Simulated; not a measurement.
# Al₂H₂ (triplet): from Hartree-Fock to the top rungs at scale of all distances = 1.138, 6-31G

How much of the correlation energy of Al₂H₂ (triplet) does each wave-function method recover here?

The runs use an electronic-structure code, Gaussian basis; 6-31G, core rule «outside noble gas», up to 10 orbitals frozen.

To be run: UHF; CCSD(T) on ROHF; CCSD(T) on UHF; BCCD(T) on ROHF; CISD; CCSDT(Q) on ROHF; CCSDT(Q) on UHF; CISDTQ; CASSCF and MRCISD+Q, 4 electrons in 4 orbitals; CASSCF and NEVPT2, 4 electrons in 4 orbitals; CASSCF and MRCISD+Q, 8 electrons in 10 orbitals; CASSCF and NEVPT2, 8 electrons in 10 orbitals; Full CI.

15 further runs of the same task are left out: 13 that didn't finish, 2 set aside as unsound or not needed.

## (1) What is computed

The geometry derives from a PBE0/def2-TZVP stationary point (not a proven minimum). All distances are scaled together.

4 atoms, charge 0, spin multiplicity 3.

Atoms are counted from 1 here; the program's logs count them from 0.

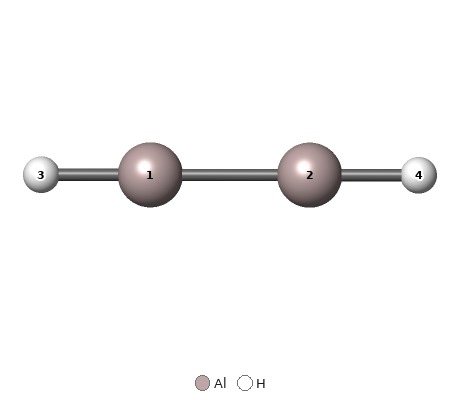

The structure; aluminium light grey, hydrogen white; atoms are numbered from 1 in the order of the file.

In the tables R marks a restricted open-shell determinant and U an unrestricted one; 'valence' is the active space of 8 electrons in 10 orbitals; 'pair' is the active space of 4 electrons in 4 orbitals; energies count from the table's Hartree-Fock row.

## (2) UHF

Contents of in.yaml:

```yaml
crystal:
  periodic: [false, false, false]
  atoms:
    - {symbol: Al, position_ang: [0.000000, 0.000000, 1.308707]}
    - {symbol: Al, position_ang: [0.000000, 0.000000, -1.308707]}
    - {symbol: H, position_ang: [0.000000, 0.000000, 3.100537]}
    - {symbol: H, position_ang: [0.000000, 0.000000, -3.100537]}
basis:
  gaussian: {orbitals: 6-31G}
magnetization: {spin_polarized: true, initial_magnetization: 2}
hamiltonian: {xc: hf}
output: {orbitals: {seedname: orbitals}}
```

The run is started by

```bash
> dft run in.yaml --threads 1 --pin off --events-out ev --progress --plain --max-ram 2393MiB
```

Output:

```text
Functional definition: HF
  name "HF"
  cite "Fock, Z. Phys. 61, 126 (1930) doi:10.1007/BF01340294"
  parent pbe
  exchange = exact_x
  correlation = 0
340 factors; integrals over basis functions are off by at most 1.4e-4 eV
mean field evaluation 1: about -13191.6873 eV, gradient 5.7e0 eV
mean field evaluation 2: about -13191.6912 eV, gradient 5.7e0 eV
mean field evaluation 4: about -13192.2911 eV, gradient 5.5e-1 eV
mean field evaluation 8: about -13192.2988 eV, gradient 1.5e-3 eV
mean field evaluation 16: about -13192.7264 eV, gradient 5.1e-2 eV
mean field evaluation 32: about -13192.6764 eV, gradient 4.1e-1 eV
mean field evaluation 64: about -13192.3620 eV, gradient 2.4e0 eV
mean field evaluation 96: about -13192.2862 eV, gradient 5.5e-1 eV
mean field -13192.72798186 eV, -484.8238109810 hartree, gradient 9.3e-7 eV, S^2 2.063820; 2 other end points of the search recorded, 0 dependent functions left out
reference -13192.72798186 eV, -484.8238109810 hartree; 15, 13 occupied and 15, 17 virtual orbitals, 340 factors
Total energy: -13192.72798186 eV, -484.8238109810 hartree
```

It took 0.45 s on 1 thread of Arm Neoverse V1, shared host.

From the report: ⟨S²⟩ of the determinant 2.064 (pure triplet: 2.00).

## (3) CCSD(T) on ROHF

Edit in.yaml of step 2 so:

```diff
@@ -9,4 +9,4 @@
   gaussian: {orbitals: 6-31G}
-magnetization: {spin_polarized: true, initial_magnetization: 2}
-hamiltonian: {xc: hf}
-output: {orbitals: {seedname: orbitals}}
+magnetization: {spin_polarized: false, initial_magnetization: 2}
+correlation: {method: ccsd_t, electrons: outside_noble_gas}
+output: {forces: true}
```

Same command.

Output (excerpt; [...] marks lines left out):

```text
Functional definition: HF
  name "HF"
  cite "Fock, Z. Phys. 61, 126 (1930) doi:10.1007/BF01340294"
  parent pbe
[...]
340 factors; integrals over basis functions are off by at most 1.4e-4 eV
[...]
mean field -13192.60522129 eV, -484.8192996135 hartree, gradient 1.6e-6 eV, S^2 2.000000; 13 other end points of the search recorded, 0 dependent functions left out
[...]
determinant -13192.60522129 eV, -484.8192996135 hartree, with singles and doubles -13195.33540113 eV, -484.9196318719 hartree
determinant -13192.14548943 eV, -484.8024047791 hartree, with singles and doubles -13194.66905487 eV, -484.8951440985 hartree
determinant -13191.14227567 eV, -484.7655373534 hartree, with singles and doubles -13193.55757174 eV, -484.8542978470 hartree
determinant -13190.05600587 eV, -484.7256176745 hartree, with singles and doubles -13193.29311485 eV, -484.8445792355 hartree
[...]
10 core orbitals not correlated: weight in the atoms' cores, before any rotation towards them, 1.000 or more for the frozen orbitals, at most 0.000 for the correlated occupied ones
reference -13192.60522129 eV, -484.8192996135 hartree; 5, 3 occupied and 15, 17 virtual orbitals, 340 factors
second order -1.83865753 eV of doubles, -0.03902859 eV of singles
cycle   1  -2.72974916 eV  change    4.3e-4 eV  update   6.1e-4
[...]
cycle  10  -2.72963606 eV  change   -5.8e-8 eV  update   1.0e-7
perturbative correction -0.08381265 eV, -0.0030800580 hartree
[...]
Total energy: -13195.41867000 eV, -484.9226919463 hartree
Atom 0 at     0.000000     0.000000     1.308707 Å, force     0.000000     0.000000    -0.273031 eV/Å
Atom 1 at     0.000000     0.000000    -1.308707 Å, force     0.000000    -0.000000     0.273031 eV/Å
Atom 2 at     0.000000     0.000000     3.100537 Å, force     0.000000     0.000000    -1.449023 eV/Å
Atom 3 at     0.000000     0.000000    -3.100537 Å, force     0.000000     0.000000     1.449023 eV/Å
Dipole moment:     0.000000     0.000000     0.000000 e Å
```

Run time: 1.8 s. Hardware: 1 thread of Arm Neoverse V1, shared host.

From the report: correlation -2.8134 eV; T1 0.031; largest double amplitude 0.13.

## (4) CCSD(T) on UHF

Edit in.yaml of step 3 so:

```diff
@@ -9,3 +9,3 @@
   gaussian: {orbitals: 6-31G}
-magnetization: {spin_polarized: false, initial_magnetization: 2}
+magnetization: {spin_polarized: true, initial_magnetization: 2}
 correlation: {method: ccsd_t, electrons: outside_noble_gas}
```

The command is unchanged.

Output (excerpt; [...] marks lines left out):

```text
Functional definition: HF
  name "HF"
  cite "Fock, Z. Phys. 61, 126 (1930) doi:10.1007/BF01340294"
  parent pbe
[...]
340 factors; integrals over basis functions are off by at most 1.4e-4 eV
[...]
mean field -13192.72798186 eV, -484.8238109810 hartree, gradient 1.4e-6 eV, S^2 2.063820; 15 other end points of the search recorded, 0 dependent functions left out
determinant -13192.72798186 eV, -484.8238109810 hartree, with singles and doubles -13195.33825682 eV, -484.9197368167 hartree
determinant -13192.29879236 eV, -484.8080385579 hartree, with singles and doubles -13194.67441092 eV, -484.8953409297 hartree
determinant -13191.33102753 eV, -484.7724738563 hartree, with singles and doubles -13193.55170990 eV, -484.8540824281 hartree
determinant -13190.22819661 eV, -484.7319455678 hartree, with singles and doubles -13193.27796449 eV, -484.8440224700 hartree
[...]
10 core orbitals not correlated: weight in the atoms' cores, before any rotation towards them, 1.000 or more for the frozen orbitals, at most 0.000 for the correlated occupied ones
reference -13192.72798186 eV, -484.8238109810 hartree; 5, 3 occupied and 15, 17 virtual orbitals, 340 factors
second order -1.79520980 eV of doubles, -0.00000000 eV of singles
cycle   1  -2.60996806 eV  change    3.1e-4 eV  update   1.0e-3
[...]
cycle  11  -2.61016264 eV  change   -1.3e-7 eV  update   7.6e-8
perturbative correction -0.07959183 eV, -0.0029249458 hartree
[...]
Total energy: -13195.41773632 eV, -484.9226576346 hartree
Atom 0 at     0.000000     0.000000     1.308707 Å, force     0.000000     0.000000    -0.274079 eV/Å
Atom 1 at     0.000000     0.000000    -1.308707 Å, force     0.000000    -0.000000     0.274079 eV/Å
Atom 2 at     0.000000     0.000000     3.100537 Å, force    -0.000000    -0.000000    -1.451030 eV/Å
Atom 3 at     0.000000     0.000000    -3.100537 Å, force     0.000000     0.000000     1.451030 eV/Å
Dipole moment:    -0.000000    -0.000000     0.000000 e Å
```

It took 1.8 s on 1 thread of Arm Neoverse V1, shared host.

From the report: ⟨S²⟩ of the determinant 2.064 (pure triplet: 2.00); correlation -2.6898 eV; T1 0.023; largest double amplitude 0.13.

## (5) BCCD(T) on ROHF

Edit in.yaml of step 4 so:

```diff
@@ -9,4 +9,3 @@
   gaussian: {orbitals: 6-31G}
-magnetization: {spin_polarized: true, initial_magnetization: 2}
-correlation: {method: ccsd_t, electrons: outside_noble_gas}
-output: {forces: true}
+magnetization: {spin_polarized: false, initial_magnetization: 2}
+correlation: {method: bccd_t, electrons: outside_noble_gas}
```

Launched as before.

Output (excerpt; [...] marks lines left out):

```text
Functional definition: HF
  name "HF"
  cite "Fock, Z. Phys. 61, 126 (1930) doi:10.1007/BF01340294"
  parent pbe
[...]
340 factors; integrals over basis functions are off by at most 1.4e-4 eV
[...]
mean field -13192.60522129 eV, -484.8192996135 hartree, gradient 1.6e-6 eV, S^2 2.000000; 13 other end points of the search recorded, 0 dependent functions left out
[...]
determinant -13192.60522129 eV, -484.8192996135 hartree, with singles and doubles -13195.33540113 eV, -484.9196318719 hartree
determinant -13192.14548943 eV, -484.8024047791 hartree, with singles and doubles -13194.66905487 eV, -484.8951440985 hartree
determinant -13191.14227567 eV, -484.7655373534 hartree, with singles and doubles -13193.55757174 eV, -484.8542978470 hartree
determinant -13190.05600587 eV, -484.7256176745 hartree, with singles and doubles -13193.29311485 eV, -484.8445792355 hartree
determinant -13189.79650232 eV, -484.7160810951 hartree, with singles and doubles -13192.52185335 eV, -484.8162358981 hartree
10 core orbitals not correlated: weight in the atoms' cores, before any rotation towards them, 1.000 or more for the frozen orbitals, at most 0.000 for the correlated occupied ones
reference -13192.60522129 eV, -484.8192996135 hartree; 5, 3 occupied and 15, 17 virtual orbitals, 340 factors
second order -1.83865753 eV of doubles, -0.03902859 eV of singles
cycle   1  -2.73212545 eV  change   -1.9e-3 eV  update   7.9e-3
[...]
cycle  10  -2.72655017 eV  change    8.4e-7 eV  update   2.0e-6
perturbative correction -0.08612365 eV, -0.0031649857 hartree
Total energy: -13195.41789512 eV, -484.9226634700 hartree
```

Run time: 1.7 s. Hardware: 1 thread of Arm Neoverse V1, shared host.

From the report: correlation -2.8127 eV; largest double amplitude 0.12.

## (6) CISD

Edit in.yaml of step 5 so:

```diff
@@ -10,2 +10,2 @@
 magnetization: {spin_polarized: false, initial_magnetization: 2}
-correlation: {method: bccd_t, electrons: outside_noble_gas}
+correlation: {active_space: {ras: {orbitals: [3, 2, 15], electrons: 8, max_holes: 2, max_particles: 2}, fixed_orbitals: true}}
```

The command is unchanged.

Output:

```text
Functional definition: HF
  name "HF"
  cite "Fock, Z. Phys. 61, 126 (1930) doi:10.1007/BF01340294"
  parent pbe
  exchange = exact_x
  correlation = 0
340 factors; integrals over basis functions are off by at most 1.4e-4 eV
mean field evaluation 1: about -13191.6105 eV, gradient 6.9e0 eV
mean field evaluation 2: about -13191.6135 eV, gradient 6.9e0 eV
mean field evaluation 4: about -13192.1389 eV, gradient 6.6e-1 eV
mean field evaluation 8: about -13192.1455 eV, gradient 2.3e-4 eV
mean field evaluation 16: about -13192.5368 eV, gradient 1.9e0 eV
mean field evaluation 32: about -13192.0903 eV, gradient 2.4e0 eV
mean field evaluation 64: about -13192.5991 eV, gradient 3.4e-1 eV
mean field -13192.60522129 eV, -484.8192996135 hartree, gradient 1.6e-6 eV, S^2 2.000000; 9 other end points of the search recorded, 0 dependent functions left out
reference -13192.60522129 eV, -484.8192996135 hartree; 15, 13 occupied and 15, 17 virtual orbitals, 340 factors
state -13195.15375703 eV, -484.9129565744 hartree
Total energy: -13195.15375703 eV, -484.9129565744 hartree
```

It took 1.4 s on 1 thread of Arm Neoverse V1, shared host.

From the report: 2,698 determinants.

## (7) CCSDT(Q) on ROHF

Edit in.yaml of step 6 so:

```diff
@@ -10,2 +10,2 @@
 magnetization: {spin_polarized: false, initial_magnetization: 2}
-correlation: {active_space: {ras: {orbitals: [3, 2, 15], electrons: 8, max_holes: 2, max_particles: 2}, fixed_orbitals: true}}
+correlation: {method: ccsdt_q, electrons: outside_noble_gas}
```

Launched as before.

Output (excerpt; [...] marks lines left out):

```text
Functional definition: HF
  name "HF"
  cite "Fock, Z. Phys. 61, 126 (1930) doi:10.1007/BF01340294"
  parent pbe
[...]
597 factors; integrals over basis functions are off by at most 7.4e-8 eV
[...]
mean field -13192.60531055 eV, -484.8193028936 hartree, gradient 1.9e-6 eV, S^2 2.000000; 13 other end points of the search recorded, 0 dependent functions left out
[...]
determinant -13192.60531055 eV, -484.8193028936 hartree, with singles and doubles -13195.33547156 eV, -484.9196344603 hartree
determinant -13192.14553389 eV, -484.8024064130 hartree, with singles and doubles -13194.66909605 eV, -484.8951456118 hartree
determinant -13191.14234538 eV, -484.7655399152 hartree, with singles and doubles -13193.55762895 eV, -484.8542999494 hartree
determinant -13190.05604684 eV, -484.7256191803 hartree, with singles and doubles -13193.30132126 eV, -484.8448808156 hartree
determinant -13189.79653945 eV, -484.7160824596 hartree, with singles and doubles -13192.52210029 eV, -484.8162449730 hartree
10 core orbitals not correlated: weight in the atoms' cores, before any rotation towards them, 1.000 or more for the frozen orbitals, at most 0.000 for the correlated occupied ones
reference -13192.60531055 eV, -484.8193028936 hartree; 5, 3 occupied and 15, 17 virtual orbitals, 597 factors
second order -1.83866296 eV of doubles, -0.03902607 eV of singles
cycle   1  -2.38637193 eV  change   -5.1e-1 eV  update   9.2e-2
[...]
cycle  16  -2.85086148 eV  change    2.0e-7 eV  update   5.1e-7
perturbative correction -0.00995582 eV, -0.0003658698 hartree
Total energy: -13195.46612786 eV, -484.9244359905 hartree
```

Run time: 4.9 s. Hardware: 1 thread of Arm Neoverse V1, shared host.

From the report: correlation -2.8608 eV; T1 0.032; largest double amplitude 0.13.

## (8) CCSDT(Q) on UHF

Edit in.yaml of step 7 so:

```diff
@@ -9,3 +9,3 @@
   gaussian: {orbitals: 6-31G}
-magnetization: {spin_polarized: false, initial_magnetization: 2}
+magnetization: {spin_polarized: true, initial_magnetization: 2}
 correlation: {method: ccsdt_q, electrons: outside_noble_gas}
```

Launched as before.

Output (excerpt; [...] marks lines left out):

```text
Functional definition: HF
  name "HF"
  cite "Fock, Z. Phys. 61, 126 (1930) doi:10.1007/BF01340294"
  parent pbe
[...]
597 factors; integrals over basis functions are off by at most 7.4e-8 eV
[...]
mean field -13192.72806923 eV, -484.8238141921 hartree, gradient 1.1e-6 eV, S^2 2.063822; 15 other end points of the search recorded, 0 dependent functions left out
determinant -13192.72806923 eV, -484.8238141921 hartree, with singles and doubles -13195.33832849 eV, -484.9197394503 hartree
determinant -13192.29883686 eV, -484.8080401932 hartree, with singles and doubles -13194.67445222 eV, -484.8953424476 hartree
determinant -13191.33109640 eV, -484.7724763875 hartree, with singles and doubles -13193.55176866 eV, -484.8540845876 hartree
determinant -13190.22823627 eV, -484.7319470251 hartree, with singles and doubles -13193.29881681 eV, -484.8447887787 hartree
determinant -13189.94293730 eV, -484.7214624814 hartree, with singles and doubles -13192.53052376 eV, -484.8165545300 hartree
10 core orbitals not correlated: weight in the atoms' cores, before any rotation towards them, 1.000 or more for the frozen orbitals, at most 0.000 for the correlated occupied ones
reference -13192.72806923 eV, -484.8238141921 hartree; 5, 3 occupied and 15, 17 virtual orbitals, 597 factors
second order -1.79521338 eV of doubles, -0.00000000 eV of singles
cycle   1  -2.27372999 eV  change   -4.8e-1 eV  update   8.8e-2
[...]
cycle  16  -2.72815291 eV  change    1.2e-7 eV  update   6.5e-7
perturbative correction -0.00998373 eV, -0.0003668953 hartree
Total energy: -13195.46620587 eV, -484.9244388576 hartree
```

Wall time 4.6 s (1 thread of Arm Neoverse V1, shared host).

From the report: ⟨S²⟩ of the determinant 2.064 (pure triplet: 2.00); correlation -2.7381 eV; T1 0.024; largest double amplitude 0.13.

## (9) CISDTQ

Edit in.yaml of step 8 so:

```diff
@@ -9,3 +9,3 @@
   gaussian: {orbitals: 6-31G}
-magnetization: {spin_polarized: true, initial_magnetization: 2}
-correlation: {method: ccsdt_q, electrons: outside_noble_gas}
+magnetization: {spin_polarized: false, initial_magnetization: 2}
+correlation: {active_space: {ras: {orbitals: [3, 2, 15], electrons: 8, max_holes: 4, max_particles: 4}, fixed_orbitals: true}}
```

The command is unchanged.

Output:

```text
Functional definition: HF
  name "HF"
  cite "Fock, Z. Phys. 61, 126 (1930) doi:10.1007/BF01340294"
  parent pbe
  exchange = exact_x
  correlation = 0
340 factors; integrals over basis functions are off by at most 1.4e-4 eV
mean field evaluation 1: about -13191.6105 eV, gradient 6.9e0 eV
mean field evaluation 2: about -13191.6135 eV, gradient 6.9e0 eV
mean field evaluation 4: about -13192.1389 eV, gradient 6.6e-1 eV
mean field evaluation 8: about -13192.1455 eV, gradient 2.3e-4 eV
mean field evaluation 16: about -13192.5368 eV, gradient 1.9e0 eV
mean field evaluation 32: about -13192.0903 eV, gradient 2.4e0 eV
mean field evaluation 64: about -13192.5991 eV, gradient 3.4e-1 eV
mean field -13192.60522129 eV, -484.8192996135 hartree, gradient 1.6e-6 eV, S^2 2.000000; 9 other end points of the search recorded, 0 dependent functions left out
reference -13192.60522129 eV, -484.8192996135 hartree; 15, 13 occupied and 15, 17 virtual orbitals, 340 factors
state -13195.45734782 eV, -484.9241133300 hartree
Total energy: -13195.45734782 eV, -484.9241133300 hartree
```

Wall time 9.5 s (1 thread of Arm Neoverse V1, shared host).

From the report: 244,078 determinants.

## (10) CASSCF and MRCISD+Q, 4 electrons in 4 orbitals

Edit in.yaml of step 9 so:

```diff
@@ -10,2 +10,2 @@
 magnetization: {spin_polarized: false, initial_magnetization: 2}
-correlation: {active_space: {ras: {orbitals: [3, 2, 15], electrons: 8, max_holes: 4, max_particles: 4}, fixed_orbitals: true}}
+correlation: {method: fic_mrcisd_q, electrons: outside_noble_gas, active_space: {window: {electrons: 4, orbitals: 4}}}
```

Launched as before.

Output (excerpt; [...] marks lines left out):

```text
Functional definition: HF
  name "HF"
  cite "Fock, Z. Phys. 61, 126 (1930) doi:10.1007/BF01340294"
  parent pbe
[...]
340 factors; integrals over basis functions are off by at most 1.4e-4 eV
[...]
mean field -13192.60522129 eV, -484.8192996135 hartree, gradient 1.6e-6 eV, S^2 2.000000; 9 other end points of the search recorded, 0 dependent functions left out
reference -13192.60522129 eV, -484.8192996135 hartree; 15, 13 occupied and 15, 17 virtual orbitals, 340 factors
state -13193.19908242 eV, -484.8411236074 hartree
contracted CI cycle   1: correlation 0.00000000 eV, 0.0000000000 hartree, residual 7.25e0 eV
contracted CI cycle   2: correlation -1.89069950 eV, -0.0694819252 hartree, residual 1.80e0 eV
contracted CI cycle   3: correlation -2.02118240 eV, -0.0742770831 hartree, residual 7.23e-1 eV
[...]
contracted CI cycle   4: correlation -2.32224947 eV, -0.0853410939 hartree, residual 2.49e-1 eV
contracted CI cycle   5: correlation -2.32472520 eV, -0.0854320754 hartree, residual 1.06e-1 eV
contracted CI cycle   6: correlation -2.32518693 eV, -0.0854490435 hartree, residual 4.37e-2 eV
contracted CI cycle   7: correlation -2.32527191 eV, -0.0854521664 hartree, residual 1.83e-2 eV
contracted CI cycle   8: correlation -2.32528631 eV, -0.0854526958 hartree, residual 7.90e-3 eV
contracted CI cycle   9: correlation -2.32528884 eV, -0.0854527887 hartree, residual 2.86e-3 eV
contracted CI cycle  10: correlation -2.32528915 eV, -0.0854528001 hartree, residual 9.50e-4 eV
contracted CI cycle  11: correlation -2.32528918 eV, -0.0854528013 hartree, residual 3.23e-4 eV
state -13192.84985342 eV, -484.8282896785 hartree; corrected -13195.45786850 eV, -484.9241324647 hartree
state -13193.19908242 eV, -484.8411236074 hartree; corrected -13195.46470116 eV, -484.9243835605 hartree
[...]
Total energy: -13195.46470116 eV, -484.9243835605 hartree
```

It took 1.9 s on 1 thread of Arm Neoverse V1, shared host.

From the report: 10 determinants; active occupations 1.94, 1.00, 1.00, 0.06.

## (11) CASSCF and NEVPT2, 4 electrons in 4 orbitals

Edit in.yaml of step 10 so:

```diff
@@ -10,2 +10,2 @@
 magnetization: {spin_polarized: false, initial_magnetization: 2}
-correlation: {method: fic_mrcisd_q, electrons: outside_noble_gas, active_space: {window: {electrons: 4, orbitals: 4}}}
+correlation: {method: sc_nevpt2, electrons: outside_noble_gas, active_space: {window: {electrons: 4, orbitals: 4}}}
```

The command is unchanged.

Output (excerpt; [...] marks lines left out):

```text
Functional definition: HF
  name "HF"
  cite "Fock, Z. Phys. 61, 126 (1930) doi:10.1007/BF01340294"
  parent pbe
[...]
340 factors; integrals over basis functions are off by at most 1.4e-4 eV
[...]
mean field -13192.60522129 eV, -484.8192996135 hartree, gradient 1.6e-6 eV, S^2 2.000000; 9 other end points of the search recorded, 0 dependent functions left out
reference -13192.60522129 eV, -484.8192996135 hartree; 15, 13 occupied and 15, 17 virtual orbitals, 340 factors
state -13193.19908242 eV, -484.8411236074 hartree
state -13193.19908242 eV, -484.8411236074 hartree; corrected -13194.57937441 eV, -484.8918484023 hartree
state -13192.84985342 eV, -484.8282896785 hartree
state -13192.84985342 eV, -484.8282896785 hartree; corrected -13194.46194723 eV, -484.8875330331 hartree
state -13193.19908242 eV, -484.8411236074 hartree; corrected -13194.57937441 eV, -484.8918484023 hartree
[...]
Total energy: -13194.57937441 eV, -484.8918484023 hartree
```

It took 1.3 s on 1 thread of Arm Neoverse V1, shared host.

From the report: 10 determinants; active occupations 1.94, 1.00, 1.00, 0.06.

(Continued in part 2 of 2.)
